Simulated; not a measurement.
# Thermal expansion of GaP

GaP in the cubic space group F4̄3m; a = 5.451 Å. Computed with r²SCAN phonons from the program in the quasi-harmonic approximation.

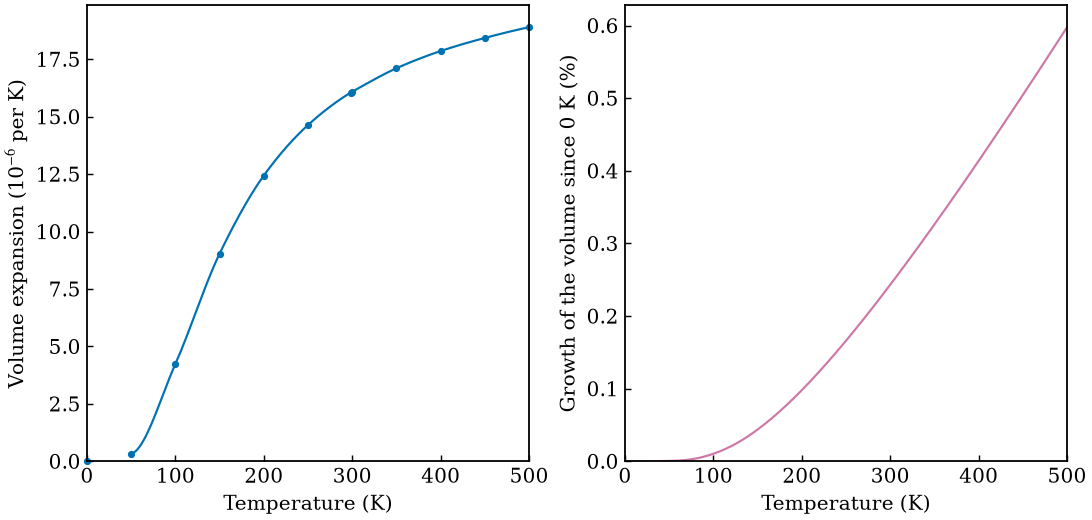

At 300 K the volume grows by 16.1 × 10⁻⁶ per kelvin, which is 5.4 × 10⁻⁶ for a length. From 0 to 500 K the volume grows by 0.60 % in all. The quasi-harmonic approximation behind this lets the phonons depend on the volume and on nothing else, which fails near melting.

Cost of the run (DFPT phonons and thermal expansion, r2SCAN, GaP, 2 atoms, k-mesh 8×8×8, cutoff 580 eV, q-mesh 4×4×4): 38 min of wall time on 4 threads of Arm Neoverse V2, shared host.
